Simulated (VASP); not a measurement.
# GW-BSE spectrum of LiTaO3

What does the electron-hole attraction do to the spectrum of LiTaO3? The cell has space group R3c. The start is a cell from a database of measured crystal structures.

Program: VASP 6.6.1. Level of theory: LDA; plane waves and PAW (Li_GW, Ta_sv_GW, O_GW), in the first sound run; inputs show where later runs differ. Results are calculated unless marked as measured.

## (1) Set-up

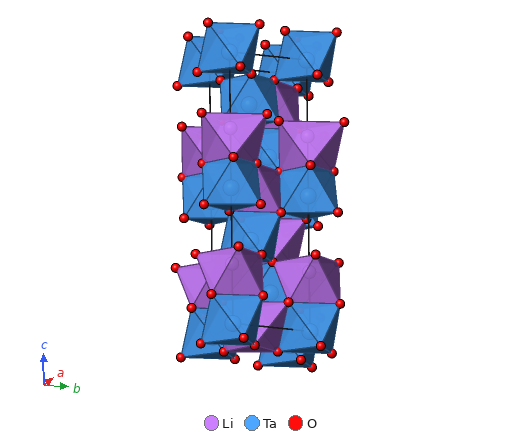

The cell as given, slightly off an axis (lithium purple, tantalum blue, oxygen red). This picture shows the conventional cell, with its axes. Some periodic images of atoms are drawn too.

Structure file:

```xyz
10
Lattice="2.5770 1.4878 4.5943 -2.5770 1.4878 4.5943 0.0000 -2.9757 4.5943" Properties=species:S:1:pos:R:3 pbc="T T T"
Li    0.0000    0.0000    3.8703
Li    0.0000    0.0000   10.7618
Ta    0.0000    0.0000    0.0124
Ta    0.0000    0.0000    6.9039
O    -0.6299   -1.4430    5.5564
O     1.5647    0.1760    5.5564
O    -0.9348    1.2670    5.5564
O    -1.6422   -0.2208    7.8536
O     0.6299    1.5326    7.8536
O     1.0123   -1.3118    7.8536
```

## (2) Ground state

The orbitals come from a self-consistent LDA run with a tight EDIFF and a narrow smearing. KPOINTS_OPT adds the bands along a path, which shows whether the mesh holds the band edges.

File INCAR:

```
SYSTEM = LiTaO3
PREC = Accurate
ENCUT = 440
EDIFF = 1E-08
NELM = 100
ISMEAR = 0
SIGMA = 0.01
LREAL = .FALSE.
ALGO = Normal
GGA = CA
NBANDS = 42
LASPH = .TRUE.
LORBIT = 11
LWAVE = .TRUE.
LCHARG = .FALSE.
KPAR = 8
```

File POSCAR:

```
LiTaO3
1.0
    2.5770000000      1.4878316437      4.5943333333
   -2.5770000000      1.4878316437      4.5943333333
    0.0000000000     -2.9756632874      4.5943333333
Li Ta O
2 2 6
Direct
    0.2808000000      0.2808000000      0.2808000000
    0.7808000000      0.7808000000      0.7808000000
    0.0009000000      0.0009000000      0.0009000000
    0.5009000000      0.5009000000      0.5009000000
    0.1192700000      0.3637000000      0.7264300000
    0.7264300000      0.1192700000      0.3637000000
    0.3637000000      0.7264300000      0.1192700000
    0.2264300000      0.8637000000      0.6192700000
    0.8637000000      0.6192700000      0.2264300000
    0.6192700000      0.2264300000      0.8637000000
```

File KPOINTS:

```
Automatic mesh
0
Gamma
6 6 6
0 0 0
```

File KPOINTS_OPT:

```
Line mode
8
Line-mode
Reciprocal
  0.00000000   0.00000000   0.00000000 GAMMA
  0.50000000   0.00000000   0.00000000 L

  0.50000000   0.00000000   0.00000000 L
  0.50000000   0.23658182  -0.23658182 B1

  0.76341818   0.50000000   0.23658182 B
  0.50000000   0.50000000   0.50000000 Z

  0.50000000   0.50000000   0.50000000 Z
  0.00000000   0.00000000   0.00000000 GAMMA

  0.00000000   0.00000000   0.00000000 GAMMA
  0.36829091   0.00000000  -0.36829091 X

  0.63170909   0.36829091   0.00000000 Q
  0.50000000   0.50000000   0.00000000 F

  0.50000000   0.50000000   0.00000000 F
  0.63170909   0.63170909   0.23658182 P1

  0.63170909   0.63170909   0.23658182 P1
  0.50000000   0.50000000   0.50000000 Z

  0.50000000   0.00000000   0.00000000 L
  0.76341818   0.36829091   0.36829091 P
```

The projector-augmented-wave data sets are Li_GW, Ta_sv_GW and O_GW (LDA family, release 64).

Run with:

```bash
$ mpirun -np 8 vasp_std
```

Output:

```text
[banner, memory and clock lines left out]
running    8 mpi-ranks, on    1 nodes
 distrk:  each k-point on    1 cores,    8 groups
 distr:  one band on    1 cores,    1 groups

 POSCAR found type information on POSCAR LiTaO
 POSCAR found :  3 types and      10 ions
|                                                                             |
|           W    W    AA    RRRRR   N    N  II  N    N   GGGG   !!!           |
|           W    W   A  A   R    R  NN   N  II  NN   N  G    G  !!!           |
|           W    W  A    A  R    R  N N  N  II  N N  N  G       !!!           |
|           W WW W  AAAAAA  RRRRR   N  N N  II  N  N N  G  GGG   !            |
|           WW  WW  A    A  R   R   N   NN  II  N   NN  G    G                |
|           W    W  A    A  R    R  N    N  II  N    N   GGGG   !!!           |
|                                                                             |
|     For optimal performance we recommend to set                             |
|       NCORE = 2 up to number-of-cores-per-socket                            |
|     NCORE specifies how many cores store one orbital (NPAR=cpu/NCORE).      |
|     This setting can greatly improve the performance of VASP for DFT.       |
|     The default, NCORE=1 might be grossly inefficient on modern             |
|     multi-core architectures or massively parallel machines. Do your        |
|     Unfortunately you need to use the default for GW and RPA                |
|     calculations (for HF NCORE is supported but not extensively tested      |
|     yet).                                                                   |
|                                                                             |

 LDA part: xc-table for (Slater(with rela. corr.)+CA(PZ))
 , standard interpolation
 POSCAR, INCAR and KPOINTS ok, starting setup
 FFT: planning ... GRIDC
 FFT: planning ... GRID_SOFT
 FFT: planning ... GRID
 WAVECAR not read
 entering main loop
       N       E                     dE             d eps       ncg     rms          rms(c)
DAV:   1     0.632772506673E+03    0.63277E+03   -0.32580E+04  2696   0.135E+03
DAV:   2    -0.691747828912E+02   -0.70195E+03   -0.66314E+03  3962   0.574E+02
DAV:   3    -0.115283617129E+03   -0.46109E+02   -0.45530E+02  3416   0.135E+02
DAV:   4    -0.117217588942E+03   -0.19340E+01   -0.19275E+01  3920   0.286E+01
DAV:   5    -0.117279441565E+03   -0.61853E-01   -0.61821E-01  3640   0.416E+00    0.819E+01
DAV:   6    -0.977739730382E+02    0.19505E+02   -0.81682E+01  4248   0.631E+01    0.135E+02
DAV:   7    -0.983598799658E+02   -0.58591E+00   -0.37784E+00  3472   0.107E+01    0.110E+02
DAV:   8    -0.976972188171E+02    0.66266E+00   -0.45441E+00  4096   0.158E+01    0.117E+02
DAV:   9    -0.974638296816E+02    0.23339E+00   -0.27703E+00  4056   0.110E+01    0.293E+02
DAV:  10    -0.979918483615E+02   -0.52802E+00   -0.70955E-01  4054   0.619E+00    0.388E+02
DAV:  11    -0.974278583216E+02    0.56399E+00   -0.30760E-01  4046   0.403E+00    0.251E+02
DAV:  12    -0.970311660985E+02    0.39669E+00   -0.80589E-01  4036   0.603E+00    0.925E+01
DAV:  13    -0.969862330320E+02    0.44933E-01   -0.14270E-01  4306   0.237E+00    0.733E+00
DAV:  14    -0.969854881467E+02    0.74489E-03   -0.11240E-02  4192   0.589E-01    0.130E+01
DAV:  15    -0.969846167210E+02    0.87143E-03   -0.22837E-03  4078   0.377E-01    0.633E+00
DAV:  16    -0.969844903460E+02    0.12637E-03   -0.78804E-04  4020   0.199E-01    0.536E-02
DAV:  17    -0.969844902738E+02    0.72148E-07   -0.20362E-05  3790   0.297E-02    0.774E-01
DAV:  18    -0.969844858021E+02    0.44718E-05   -0.12914E-05  4024   0.252E-02    0.221E-01
DAV:  19    -0.969844857748E+02    0.27308E-07   -0.60746E-07  3848   0.544E-03    0.553E-02
DAV:  20    -0.969844858078E+02   -0.33058E-07   -0.85819E-08  3512   0.205E-03    0.141E-02
DAV:  21    -0.969844858109E+02   -0.30668E-08   -0.65038E-09  2284   0.558E-04
   1 F= -.96984486E+02 E0= -.96984486E+02  d E =-.112806-115
 Start KPOINTS_OPT (optional k-point list driver)
k-point batch [1-32\72]
       N       E                     dE             ncg
DAV:   1    -0.721272694397E+03   -0.35806E+05     2704
DAV:   2    -0.224303234068E+05   -0.21709E+05     3940
DAV:   3    -0.239700918587E+05   -0.15398E+04     3592
DAV:   4    -0.240419398681E+05   -0.71848E+02     4200
DAV:   5    -0.240434955747E+05   -0.15557E+01     3704
DAV:   6    -0.240435276695E+05   -0.32095E-01     3808
DAV:   7    -0.240435284518E+05   -0.78232E-03     3928
DAV:   8    -0.240435284699E+05   -0.18090E-04     3920
DAV:   9    -0.240435284705E+05   -0.57158E-06     3404
DAV:  10    -0.240435284705E+05   -0.11161E-07     2368
DAV:  11    -0.240435284705E+05   -0.50204E-08     2296
[...]
k-point batch [65-72\72]
       N       E                     dE             ncg
DAV:   1     0.365455870112E+05   -0.12623E+05      672
DAV:   2     0.311643658591E+05   -0.53812E+04     1002
DAV:   3     0.308019500296E+05   -0.36242E+03      912
DAV:   4     0.307851985932E+05   -0.16751E+02     1048
DAV:   5     0.307849032668E+05   -0.29533E+00      920
DAV:   6     0.307848962550E+05   -0.70118E-02      952
DAV:   7     0.307848960665E+05   -0.18852E-03      976
DAV:   8     0.307848960616E+05   -0.49662E-05      944
DAV:   9     0.307848960614E+05   -0.14453E-06      864
DAV:  10     0.307848960614E+05   -0.50823E-08      584
 writing wavefunctions
```

The job ended after 2.5 min (8 MPI ranks of AMD EPYC 7R43, shared host; peak memory 2.5 GiB).

Lines that name or quote the potential files are left out of all logs, and their timing lines are given in words.

From OUTCAR (step 2):

```text
ion  position               nearest neighbor table
   1  0.281  0.281  0.281-   8 2.04  10 2.04   9 2.04   5 2.31   7 2.31   6 2.31   4 3.03   3 3.07
                             3 3.07   3 3.07
   2  0.781  0.781  0.781-   7 2.04   6 2.04   5 2.04   9 2.31   8 2.31  10 2.31   3 3.03   4 3.07
                             4 3.07   4 3.07
   3  0.001  0.001  0.001-   5 1.91   6 1.91   7 1.91   9 2.07   8 2.07  10 2.07   2 3.03   1 3.07
                             1 3.07   1 3.07
   4  0.501  0.501  0.501-   9 1.91  10 1.91   8 1.91   5 2.07   7 2.07   6 2.07   1 3.03   2 3.07
                             2 3.07   2 3.07
   5  0.119  0.364  0.726-   3 1.91   2 2.04   4 2.07   1 2.31
   6  0.726  0.119  0.364-   3 1.91   2 2.04   4 2.07   1 2.31
   7  0.364  0.726  0.119-   3 1.91   2 2.04   4 2.07   1 2.31
   8  0.226  0.864  0.619-   4 1.91   1 2.04   3 2.07   2 2.31
   9  0.864  0.619  0.226-   4 1.91   1 2.04   3 2.07   2 2.31
  10  0.619  0.226  0.864-   4 1.91   1 2.04   3 2.07   2 2.31

  LATTYP: Found a trigonal (rhomboedric) cell.
 ALAT       =     5.4737985693
 COS(alpha) =     0.5567168643

 Subroutine GETGRP returns: Found  6 space group operations
 (whereof  3 operations were pure point group operations)

The static configuration has the point symmetry C_3 .
 The point group associated with its full space group is C_3v.

 Found     32 irreducible k-points:

   k-points           NKPTS =     32   k-points in BZ     NKDIM =     32   number of bands    NBANDS=     42

   dimension x,y,z NGX =    40 NGY =   40 NGZ =   40
   dimension x,y,z NGXF=    80 NGYF=   80 NGZF=   80

   ENCUT  =  440.0 eV  32.34 Ry    5.69 a.u.   9.36  9.36  9.36*2*pi/ulx,y,z

   NELECT =      64.0000    total number of electrons

 k-points in reciprocal lattice and weights: Automatic mesh
   0.00000000  0.00000000  0.00000000       0.005
   0.16666667  0.00000000 -0.00000000       0.028
   0.33333333  0.00000000 -0.00000000       0.028
   0.50000000  0.00000000  0.00000000       0.014
   0.16666667  0.16666667 -0.00000000       0.028
   0.33333333  0.16666667  0.00000000       0.056
   0.50000000  0.16666667 -0.00000000       0.056
  -0.33333333  0.16666667  0.00000000       0.056
  -0.16666667  0.16666667  0.00000000       0.028
[...]
-0.33333333  0.50000000  0.33333333       0.028
   0.50000000  0.50000000  0.50000000       0.005

 average (electrostatic) potential at core
       1 -11.0771       2 -11.0771       3 -88.7573       4 -88.7573       5 -71.2802
       6 -71.2802       7 -71.2802       8 -71.2802       9 -71.2802      10 -71.2802

 E-fermi :   3.0382

 k-point     1 :       0.0000    0.0000    0.0000
  band No.  band energies     occupation
    ...
     28       2.3856      2.00000
     29       2.3856      2.00000
     30       2.5013      2.00000
     31       2.8562      2.00000
     32       2.8562      2.00000
     33       6.6439      0.00000
     34       6.6439      0.00000
     35       6.9981      0.00000
     36       8.7373      0.00000
     37       8.7373      0.00000
    ...

 k-point     2 :       0.1667    0.0000   -0.0000
  band No.  band energies     occupation
    ...
     28       2.3210      2.00000
     29       2.4945      2.00000
     30       2.5548      2.00000
     31       2.7252      2.00000
     32       2.7955      2.00000
     33       6.7782      0.00000
     34       6.8018      0.00000
     35       7.1488      0.00000
     36       8.7480      0.00000
     37       8.8294      0.00000
    ...

 k-point     3 :       0.3333    0.0000   -0.0000
  band No.  band energies     occupation
    ...
     28       2.3983      2.00000
     29       2.4446      2.00000
     30       2.5402      2.00000
     31       2.6675      2.00000
     32       2.7743      2.00000
     33       7.0781      0.00000
     34       7.2053      0.00000
     35       7.6603      0.00000
     36       8.3868      0.00000
     37       8.7040      0.00000
    ...

  Total       -5.9518329     -5.9518329     -5.8453030      0.0000000     -0.0000000     -0.0000000
  in kB      -90.2234337    -90.2234337    -88.6085544      0.0000000     -0.0000000     -0.0000000
  external PRESSURE =     -89.6851406 kB  Pullay stress =       0.0000000 kB

  energy-cutoff  :      440.00
  volume of cell :      105.69
      direct lattice vectors                 reciprocal lattice vectors
     2.577000000  1.487831644  4.594333333     0.194024059  0.112019843  0.072553145
    -2.577000000  1.487831644  4.594333333    -0.194024059  0.112019843  0.072553145
     0.000000000 -2.975663287  4.594333333     0.000000000 -0.224039685  0.072553145

 POSITION                                       TOTAL-FORCE (eV/Angst)
 -----------------------------------------------------------------------------------
      0.00000      0.00000      3.87027         0.000000     -0.000000      0.062246
      0.00000      0.00000     10.76177         0.000000     -0.000000      0.062246
      0.00000      0.00000      0.01240         0.000000     -0.000000     -0.235892
      0.00000      0.00000      6.90390         0.000000      0.000000     -0.235892
     -0.62990     -1.44303      5.55639         0.043030      0.044697      0.057882
      1.56465      0.17601      5.55639        -0.060223      0.014917      0.057882
     -0.93476      1.26702      5.55639         0.017193     -0.059614      0.057882
     -1.64224     -0.22081      7.85355        -0.017193     -0.059614      0.057882
      0.62990      1.53263      7.85355        -0.043030      0.044697      0.057882
      1.01235     -1.31182      7.85355         0.060223      0.014917      0.057882
 -----------------------------------------------------------------------------------
    total drift:                                0.000000      0.000000      0.000514

  FREE ENERGIE OF THE ION-ELECTRON SYSTEM (eV)
  ---------------------------------------------------
  free  energy   TOTEN  =       -96.9844858109 eV

  energy  without entropy=      -96.9844858109  energy(sigma->0) =      -96.98448581

 total charge
# of ion       s       p       d       f       tot
--------------------------------------------------
    1        0.110   0.171   0.000   0.000   0.281
    2        0.110   0.171   0.000   0.000   0.281
    3        3.467   6.107   2.080   0.257  11.911
    4        3.467   6.107   2.080   0.257  11.911
    5        1.534   3.473   0.000   0.000   5.007
    6        1.534   3.473   0.000   0.000   5.007
    7        1.534   3.473   0.000   0.000   5.007
    8        1.534   3.473   0.000   0.000   5.007
    9        1.534   3.473   0.000   0.000   5.007
   10        1.534   3.473   0.000   0.000   5.007
--------------------------------------------------
tot         16.359  33.393   4.160   0.514  54.426

[... 3 further parts left out ...]
```

This step gave:

```
free energy (TOTEN)               : -96.9845 eV
Fermi energy                      : 3.038 eV
pressure                          : -8.969 GPa
least gap on mesh and path        : 3.766 eV
least direct gap on mesh and path : 3.788 eV
```

The highest empty bands on the path are converged less tightly, to about 0.1 eV. The electronic bands at the labelled points (eV, zero at the valence-band top; v1 is the highest filled band, c1 the lowest empty one):

```csv
point,v4,v3,v2,v1,c1,c2,c3,c4
Γ,-0.49,-0.38,-0.02,-0.02,3.77,3.77,4.12,5.86
L,-0.35,-0.35,-0.25,-0.25,4.57,4.57,5.24,5.24
B1,-0.69,-0.69,-0.32,-0.32,4.34,4.34,5.20,5.20
jump to B,-0.69,-0.69,-0.32,-0.32,4.34,4.34,5.20,5.20
Z,-0.30,-0.30,-0.30,-0.30,5.15,5.15,5.45,5.45
Γ,-0.49,-0.38,-0.02,-0.02,3.77,3.77,4.12,5.86
X,-0.83,-0.53,-0.44,-0.15,3.97,4.51,5.18,5.24
jump to Q,-0.83,-0.53,-0.44,-0.15,3.97,4.51,5.18,5.24
F,-0.86,-0.59,-0.44,-0.27,3.83,4.48,5.10,5.17
P1,-0.82,-0.78,-0.51,-0.17,4.25,4.53,5.13,5.32
Z,-0.30,-0.30,-0.30,-0.30,5.15,5.15,5.45,5.45
jump to L,-0.35,-0.35,-0.25,-0.25,4.57,4.57,5.24,5.24
P,-0.82,-0.78,-0.51,-0.17,4.25,4.53,5.13,5.32
```

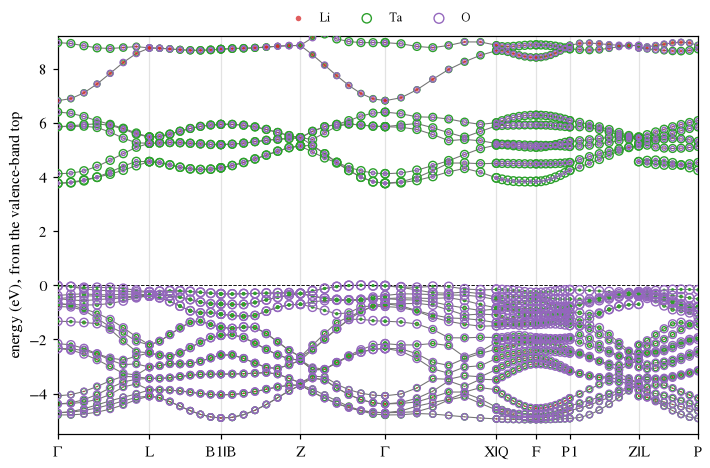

Electronic bands along the path; dots are coloured as in the legend, and their area grows with the weight.

The cell has a gap of 3.77 eV on mesh and path and a pressure of -9.0 GPa, which holds the misfit of the given cell and coordinates with this functional, and any error of cutoff, mesh and data sets. Spin-orbit coupling is left out, which can shift or reorder these edges. Forces of up to 0.24 eV/Å remain in these settings.

(Part 1 of 3 ends here.)

[Lines on the potential files, build, host, timing and source positions are cut from VASP's logs without a mark.]

[Logs are printed without paths, hosts, clocks, repeated set-up lines and the standing remarks that a program may print on its own settings, such as how far it seeks lower states.]

[Hosts, paths, dates, database ids (printed as entryN), source tags and the programs' standing remarks are cut or masked in the printed files.]

[Pressures printed for these runs are not shown converged in the cutoff: they can be off by several GPa and have the wrong sign.]

[In band tables of VASP the shares of atoms and orbitals are scaled to a sum of 1 inside the atoms' spheres.]
